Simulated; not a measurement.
**What goes wrong in a band-gap calculation: P2Ir (P2_1/c)**

How do typical input mistakes show in the output? The test case is P2Ir (P2_1/c).

Calculated with an electronic-structure code; DFT, LDA, plane waves, PAW.

In doubt: too few empty bands were carried (step 3), so the values of those runs are not to be relied on.

## 1. Set-up

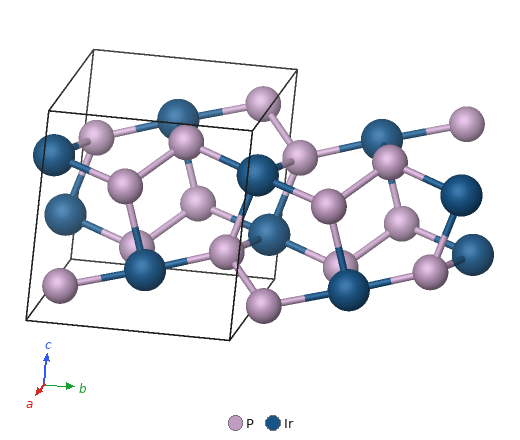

Start, viewed slightly off an axis; phosphorus pink, iridium blue. 1×2×1 cells are drawn. Some periodic images of atoms are drawn too.

The cell and positions are those that the Materials Project relaxed with its own functionals (PBE, PBE+U or r2SCAN), kept fixed. In the band run's own cell and settings the largest force is 0.26 eV/Å. Spin-orbit coupling is left out unless a step names it. The default PAW set here is soft_2. Its files were made with PBE.

## 2. The sound run: LDA bands

Levels along a band path, at the cheap level, show where the edges lie and whether the meshes to come will hold them.

Contents of input.yaml:

```yaml
crystal:
  lattice:
    - [5.7723350975, 0.0, 0.0]
    - [0.0, 5.80673151, 0.0]
    - [-2.1284997265, 0.0, 5.4731408836]
  atoms:
    - { symbol: P, position: [0.1580067, 0.88188186, 0.87028772] }
    - { symbol: P, position: [0.8419933, 0.38188186, 0.62971228] }
    - { symbol: P, position: [0.8419933, 0.11811814, 0.12971228] }
    - { symbol: P, position: [0.1580067, 0.61811814, 0.37028772] }
    - { symbol: P, position: [0.33432299, 0.37720527, 0.18854639] }
    - { symbol: P, position: [0.66567701, 0.87720527, 0.31145361] }
    - { symbol: P, position: [0.66567701, 0.62279473, 0.81145361] }
    - { symbol: P, position: [0.33432299, 0.12279473, 0.68854639] }
    - { symbol: Ir, position: [0.27186641, 0.49883041, 0.79157869] }
    - { symbol: Ir, position: [0.72813359, 0.99883041, 0.70842131] }
    - { symbol: Ir, position: [0.72813359, 0.50116959, 0.20842131] }
    - { symbol: Ir, position: [0.27186641, 0.00116959, 0.29157869] }
kpoints:
  mp_grid: { grid: [4, 4, 4] }
  band_path:
    path:
      - [0.0, 0.0, 0.0]
      - [0.0, 0.5, 0.0]
      - [0.0, 0.5, 0.5]
      - [0.0, 0.0, 0.5]
      - [0.0, 0.0, 0.0]
      - [-0.5, 0.0, 0.5]
      - [-0.5, 0.5, 0.5]
      - [0.0, 0.5, 0.0]
      - [-0.5, 0.5, 0.0]
      - [-0.5, 0.0, 0.0]
      - [0.0, 0.0, 0.0]
    npoints: 10
hamiltonian:
  xc: lda
scf:
  occupations: { method: fermi_dirac, width: 0.02 }
  n_extra_bands: 8
output:
  eigenvalues: true
  forces: true
  stress: true
```

On the command line:

```console
dft run input.yaml --threads 24 --pin off --max-ram 82944MiB --backend cuda --events-out ev --progress --plain --runs-dir out --devices 1 --max-vram 78GiB
```

Numbers of over 12 decimals in the logs are rounded to 6 here.

What it wrote:

```text
scf.n_extra_bands = 8 over 54 filled bands (N_el = 108.0): the run solves 62 bands
GPUs: using 1 of 1 available (devices: 1).
Engine: dft, aarch64-unknown-linux-gnu
Pseudopotentials: kind: paw
Pseudopotential: P, paw, valence charge 5, recommended cutoff 420 eV (normal), P.paw
Pseudopotential: Ir, paw, valence charge 17, recommended cutoff 420 eV (normal), Ir.paw
Functional definition: SPW92
  exchange = slater_x
  correlation = pw_c
device memory: the entry about to start is reckoned to put 4.0 GiB on a device that reports 182.5 GiB free (of which the cap on the GPU budget leaves the run 78.0 GiB)
GPU FFT provider: cuFFT
GPU libraries: cuBLAS 13.8.1, cuFFT 12.4.0, cuSOLVER 12.3.2
GPU matrix products: emulated (plane waves: as basis.precision tells), large ones in fixed point in workspaces of 1.00 GiB
Crystal: 12 atoms, lattice volume = 183.451 Å³
Basis set: ecut = 420 eV, 3599 PW (Γ)
Bands: 62, of which v1, the nominal top of the filled ones, is band 54 counted from 1 (53 counted from 0)
Symmetry: 4 space group operations
Space group: P21/c (ITA 14), of the structure as read, at distance tolerance 5.7e-5 Å
k-points: 30 of 64
Non-local potential: P, projectors of the file, l = 0: 2, l = 1: 2, l = 2: 2
Non-local potential: Ir, projectors of the file, l = 0: 3, l = 1: 2, l = 2: 2, l = 3: 1
PAW form: soft (Blöchl's): semilocal exchange-correlation on the pseudo side does not see the compensation charge
PAW frozen core: P, regenerated for the run's functional, and the local potential with it (the file was generated under x = pbe(κ = 0.804, μ = 0.219515), c = pbe(β = 0.066725))
PAW frozen core: Ir, regenerated for the run's functional, and the local potential with it (the file was generated under x = pbe(κ = 0.804, μ = 0.219515), c = pbe(β = 0.066725))
PAW one-centre angular grid: P, 110 points (default); XC on 64 Gauss nodes
PAW one-centre angular grid: Ir, 590 points (default); XC on 64 Gauss nodes
Initial density: superposition of atomic densities (neutral atoms: chi_scale 0, normalization atom), corrected by the library's trained network
Initial wavefunctions: pseudopotential atomic-orbital guess
GPU buffer pool allocated for 64000 grid points (all kernels)
GPU transforms: local potential and band sums: pruned to the plane-wave sphere, on 40×40×40
Functional: x = slater, c = lda
SCF iter   1: F=—  HF=-52471.018320 eV  |F-HF|=—  |Δ(HF+E_count)|=         —  Δρ=6.84e-3  dr2=5.32e-2  ethr=1.77e-3  ⟨swp⟩=7.5  Hψ=7889  notcnv=0
preconditioner: auto → Resta (q_TF=auto, 2.498 Å⁻¹)  ε∞=10.6  [insulator: Δε(μ)=0.625 eV  Ē_g=7.704 eV  σ=0.020 eV  W_gap=1.00  n_scr=52 (ndim 8)  ℏωp=23.9 eV  f_vac=0.000  D(μ)=0.00/eV (n_scr^D=0)  ε∞_Penn≈10.6]
SCF iter   2: F=—  HF=-52471.008487 eV  |F-HF|=—  |Δ(HF+E_count)|=   9.83e-3  Δρ=3.80e-3  dr2=1.55e-2  ethr=4.93e-5  ⟨swp⟩=2.6  Hψ=2973  notcnv=0  defer=60
SCF iter   3: F=—  HF=-52471.005248 eV  |F-HF|=—  |Δ(HF+E_count)|=   3.24e-3  Δρ=4.14e-4  dr2=3.49e-4  ethr=1.43e-5  ⟨swp⟩=2.1  Hψ=3031  notcnv=0  defer=60
SCF iter   4: F=—  HF=-52471.004743 eV  |F-HF|=—  |Δ(HF+E_count)|=   5.05e-4  Δρ=1.28e-4  dr2=2.12e-5  ethr=3.23e-7  ⟨swp⟩=2.0  Hψ=2730  notcnv=0  defer=60
SCF iter   5: F=—  HF=-52471.004919 eV  |F-HF|=—  |Δ(HF+E_count)|=   1.77e-4  Δρ=2.15e-5  dr2=7.60e-7  ethr=1.96e-8  ⟨swp⟩=2.5  Hψ=2962  notcnv=0  defer=60
SCF iter   6: F=-52471.004919 eV  HF=-52471.004919 eV  |F-HF|=1.81e-8  |Δ(HF+E_count)|=   3.95e-8  Δρ=5.21e-6  dr2=5.96e-8  ethr=9.26e-11  ⟨swp⟩=10.6  Hψ=7723  notcnv=0
SCF 1 converged in 6 iterations: F = -52471.004919 eV  dr2 = 5.96e-8
[...]
concurrent solve slots: 21 of 24 are kept, ahead of what memory takes: no pass of the eigensolver takes more rounds on 21
device memory: the entry about to start is reckoned to put 12.1 GiB on a device that reports 182.5 GiB free (of which the cap on the GPU budget leaves the run 78.0 GiB)
NSCF: frozen V_eff on 101 k-points
SCF converged after 6 iterations
Free energy (F): -52471.004919 eV
Harris-Foulkes:  -52471.004919 eV  (|F-HF|=1.81e-8)
Internal energy: -52471.004919 eV  (E = F + TS)
E sigma→0 (E₀):  -52471.004919 eV
Fermi energy:    14.083144 eV
--- Per-component energies (eV) ---
  E_band       = -822.399189
  E_kinetic    = 3074.107925
  E_local      = -8179.793421  (includes V_loc(G=0)·N_el)
  E_nonlocal   = 591.715185
  E_hartree    = 3205.438081
  E_xc         = -1565.589556
  E_vxc        = -1700.397711  (∫ρ·V_xc dr)
  E_paw        = -40132.715833  (= ΣΔE_a)
  E_vpaw       = -1018.918922  (= ΣTr[D̂ρ^β])
  E_aug_tail   = 0.000227  (compensation charges beyond the density's cutoff)
  E_ewald      = -9466.752748
  E_core_change = 2.585221  (= ΣΔE_core)
  E_smearing   = -0.000000  (= −TS)
  E_closure    = -0.000000  (closes the sum)
  Σ components = -52471.004919   (vs F -52471.004919, Δ=0.00e0)
--- Forces (eV/Å), atoms counted from 1 ---
  atom   1  P     -0.15975170    -0.16662963     0.10208580
  atom   2  P      0.15975170    -0.16662963    -0.10208580
  atom   3  P      0.15975170     0.16662963    -0.10208580
  atom   4  P     -0.15975170     0.16662963     0.10208580
  atom   5  P      0.14839672    -0.18538043    -0.09339278
  atom   6  P     -0.14839672    -0.18538043     0.09339278
  atom   7  P     -0.14839672     0.18538043     0.09339278
  atom   8  P      0.14839672     0.18538043    -0.09339278
  atom   9  Ir     0.05530496     0.02427043     0.04494058
  atom  10  Ir    -0.05530496     0.02427043    -0.04494058
  atom  11  Ir    -0.05530496    -0.02427043    -0.04494058
  atom  12  Ir     0.05530496    -0.02427043     0.04494058
  max |Σ_I F_I| component: 6.25e-17 eV/Å
--- Stress (GPa, compression-positive) ---
       -6.077711       0.000000      -0.507685
        0.000000      -6.045819       0.000000
       -0.507685       0.000000      -6.210054
  P = ⅓ Tr σ = -6.1112 GPa (-61.112 kbar)
--- Band table (eV; the first three rows and the last of 30) ---
  k-point 0: bands = [... 50 lower, 11.7532, 12.1566, 12.3436, 12.4760, 14.3842, 15.1850, 16.1156, 16.5011, ... 4 higher]
  k-point 1: bands = [... 50 lower, 11.9313, 12.0072, 12.5784, 12.9211, 14.6599, 15.1509, 16.1093, 16.2192, ... 4 higher]
  k-point 2: bands = [... 50 lower, 11.9370, 11.9370, 13.3082, 13.3082, 15.1219, 15.1219, 15.8258, 15.8258, ... 4 higher]
  k-point 29: bands = [... 50 lower, 12.9944, 12.9944, 13.7679, 13.7679, 15.3879, 15.3879, 16.1485, 16.1485, ... 4 higher]
```

Wall time 1.5 s (1 × NVIDIA GB200 (shared by 2 runs) with 24 threads of Arm Neoverse V2, shared host); peak memory 1.1 GiB.

Numbers from this step:

```
pressure             : -6.111 GPa
filled bands         : 54
gap                  : 0.6163 eV
valence top at       : E
conduction bottom at : Γ
least direct gap     : 1.526 eV
```

The gap is indirect, with the least direct gap 0.91 eV higher. The pressure of -6 GPa says that this functional would shrink the cell; it is kept.

## 3. Faulty input 1

input.yaml, as its differences from that of step 2:

```diff
@@ -2,5 +2,5 @@
   lattice:
-    - [5.7723350975, 0.0, 0.0]
-    - [0.0, 5.80673151, 0.0]
-    - [-2.1284997265, 0.0, 5.4731408836]
+    - [10.9081322917, 0.0, 0.0]
+    - [0.0, 10.9731320901, 0.0]
+    - [-4.022281487, 0.0, 10.3427371767]
   atoms:
@@ -19,17 +19,3 @@
 kpoints:
-  mp_grid: { grid: [4, 4, 4] }
-  band_path:
-    path:
-      - [0.0, 0.0, 0.0]
-      - [0.0, 0.5, 0.0]
-      - [0.0, 0.5, 0.5]
-      - [0.0, 0.0, 0.5]
-      - [0.0, 0.0, 0.0]
-      - [-0.5, 0.0, 0.5]
-      - [-0.5, 0.5, 0.5]
-      - [0.0, 0.5, 0.0]
-      - [-0.5, 0.5, 0.0]
-      - [-0.5, 0.0, 0.0]
-      - [0.0, 0.0, 0.0]
-    npoints: 10
+  mp_grid: { grid: [2, 2, 2] }
 hamiltonian:
@@ -37,4 +23,5 @@
 scf:
-  occupations: { method: fermi_dirac, width: 0.02 }
+  occupations: { method: fermi_dirac, width: 0.1 }
   n_extra_bands: 8
+  max_iter: 50
 output:
```

What it wrote:

```text
[...]
GPUs: using 1 of 1 available (devices: 1).
[...]
GPU FFT provider: cuFFT
GPU libraries: cuBLAS 13.8.1, cuFFT 12.4.0, cuSOLVER 12.3.2
[...]
Crystal: 12 atoms, lattice volume = 1237.988 Å³
Basis set: ecut = 420 eV, 24187 PW (Γ)
Bands: 62, of which v1, the nominal top of the filled ones, is band 54 counted from 1 (53 counted from 0)
Symmetry: 4 space group operations
[...]
k-points: 8
[...]
GPU buffer pool allocated for 421875 grid points (all kernels)
[...]
SCF iter   1: F=—  HF=-52385.787385 eV  |F-HF|=—  |Δ(HF+E_count)|=         —  Δρ=2.01e-2  dr2=2.38e1  ethr=1.77e-3  ⟨swp⟩=4.8  Hψ=1636  notcnv=0
[...]
SCF iter  15: F=-52385.322540 eV  HF=-52385.322540 eV  |F-HF|=1.09e-10  |Δ(HF+E_count)|=   1.27e-7  Δρ=2.30e-6  dr2=6.13e-8  ethr=9.26e-11  ⟨swp⟩=5.4  Hψ=1884  notcnv=0
WARN: the bands leave out some 6.983e-1 electrons a cell, over the threshold 1e-3 (by scf.eigensolver.empty_state_threshold): the first level above them, at -2.8096 eV, would hold 4.051e-1 of 2 at k-index 5, k = (-0.5000, 0.0000, -0.5000) — raise scf.n_extra_bands (try 70 bands in all)
SCF 1 converged in 15 iterations: F = -52385.322540 eV  dr2 = 6.13e-8
[...]
SCF converged after 15 iterations
Free energy (F): -52385.322540 eV
[...]
Internal energy: -52382.707963 eV  (E = F + TS)
E sigma→0 (E₀):  -52384.015251 eV
Entropy (-TS):   -2.614577 eV (-217.881 meV/atom)
Fermi energy:    -2.946682 eV
[...]
--- Forces (eV/Å), atoms counted from 1 ---
  atom   1  P      0.23801760     0.35920227    -0.20238397
  atom   2  P     -0.23801760     0.35920227     0.20238397
  atom   3  P     -0.23801760    -0.35920227     0.20238397
  atom   4  P      0.23801760    -0.35920227    -0.20238397
  atom   5  P     -0.07807192     0.31763777     0.05194836
  atom   6  P      0.07807192     0.31763777    -0.05194836
  atom   7  P      0.07807192    -0.31763777    -0.05194836
  atom   8  P     -0.07807192    -0.31763777     0.05194836
  atom   9  Ir     0.05371002    -0.12056597    -0.02829584
  atom  10  Ir    -0.05371002    -0.12056597     0.02829584
  atom  11  Ir    -0.05371002     0.12056597     0.02829584
  atom  12  Ir     0.05371002     0.12056597    -0.02829584
  max |Σ_I F_I| component: 5.55e-17 eV/Å
--- Stress (GPa, compression-positive) ---
       -2.672166      -0.000000       0.536020
       -0.000000      -2.745928       0.000000
        0.536020       0.000000      -2.359838
  P = ⅓ Tr σ = -2.5926 GPa (-25.926 kbar)
--- Band table (eV; the first three rows and the last of 8) ---
  k-point 0: bands = [... 50 lower, -3.0958, -3.0651, -3.0508, -3.0468, -3.0385, -3.0357, -3.0336, -2.9732, ... 4 higher]
  k-point 1: bands = [... 50 lower, -3.0756, -3.0756, -3.0481, -3.0481, -2.9923, -2.9923, -2.8971, -2.8971, ... 4 higher]
  k-point 2: bands = [... 50 lower, -3.0834, -3.0834, -3.0574, -3.0574, -2.9431, -2.9431, -2.8641, -2.8641, ... 4 higher]
  k-point 7: bands = [... 50 lower, -3.1025, -3.1025, -2.9969, -2.9969, -2.9663, -2.9663, -2.9351, -2.9351, ... 4 higher]
```

Run time: 1.7 s. Hardware: 1 × NVIDIA GB200 (shared by 2 runs) with 24 threads; peak memory 1.2 GiB; 4.6 s of CPU time.

It printed:

* Fermi energy: -2.947 eV
* pressure: -2.593 GPa
* gap: -0.08005 eV
* least direct gap: 0.002470 eV

Question: What is wrong here?

The run ended normally, though the input holds a fault or crude settings.

The fault: lattice typed in bohr. The numbers were read as ångström, so the cell is 1.89 times too long in every direction and the atoms are nearly free. The gap by band count reads -0.08 eV (the bands overlap) against 0.62 eV.

## 4. Faulty input 2

input.yaml, as its differences from that of step 3:

```diff
@@ -2,5 +2,5 @@
   lattice:
-    - [10.9081322917, 0.0, 0.0]
-    - [0.0, 10.9731320901, 0.0]
-    - [-4.022281487, 0.0, 10.3427371767]
+    - [5.7723350975, 0.0, 0.0]
+    - [0.0, 5.80673151, 0.0]
+    - [-2.1284997265, 0.0, 5.4731408836]
   atoms:
@@ -19,3 +19,3 @@
 kpoints:
-  mp_grid: { grid: [2, 2, 2] }
+  mp_grid: { grid: [4, 4, 4] }
 hamiltonian:
@@ -23,5 +23,5 @@
 scf:
-  occupations: { method: fermi_dirac, width: 0.1 }
+  occupations: { method: fixed }
   n_extra_bands: 8
-  max_iter: 50
+  mixing_beta: 0.3
 output:
```

What it wrote:

```text
Error: YAML parse error: error: line 26 column 3: unknown field `mixing_beta`, expected one of max_iter, algorithm, n_extra_bands, self_checks, convergence, lower_state_search, omitted_lower_state_checks, lower_solution_reach, mixing, occupations, eigensolver, initial_density, exx
  --> <input>:26:3
   |
24 |   occupations: { method: fixed }
25 |   n_extra_bands: 8
26 |   mixing_beta: 0.3
   |   ^ unknown field `mixing_beta`, expected one of max_iter, algorithm, n_extra_bands, self_checks, convergence, lower_state_search, omitted_lower_state_checks, lower_solution_reach, mixing, occupations, eigensolver, initial_density, exx
27 | output:
28 |   eigenvalues: true
   |
```

Wall time 0.02 s (24 threads); peak memory 0.018 GiB.

Question: What is wrong here?

The run ended with an error.

The program's message: “Error: YAML parse error: error: line 26 column 3: unknown field `mixing_beta`, expected one of max_iter, algorithm, n_extra_bands, self_checks, convergence, lower_state_search, omitted_lower_state_che …”

The fault: a key or word of another program. The word belongs to another program; here the wavefunction cutoff is basis.ecutwfc, the mesh kpoints.mp_grid and the screened hybrid hse06.

[end of part 1 of 2]

[Paths, hosts, dates, memory and timing lines, banners, echoed tables and standing remarks are left out of the program output.]

[Logs are printed without paths, hosts, clocks, repeated set-up lines and the standing remarks that a program may print on its own settings, such as how far it seeks lower states.]

[Runs of the session that timed out or met a known fault of the program may be left out.]

[Cells called generated may have been cut or substituted from an entry of the Crystallography Open Database or the Materials Project.]

[Hosts, paths, dates, database ids (printed as entryN), source tags and the programs' standing remarks are cut or masked in the printed files.]
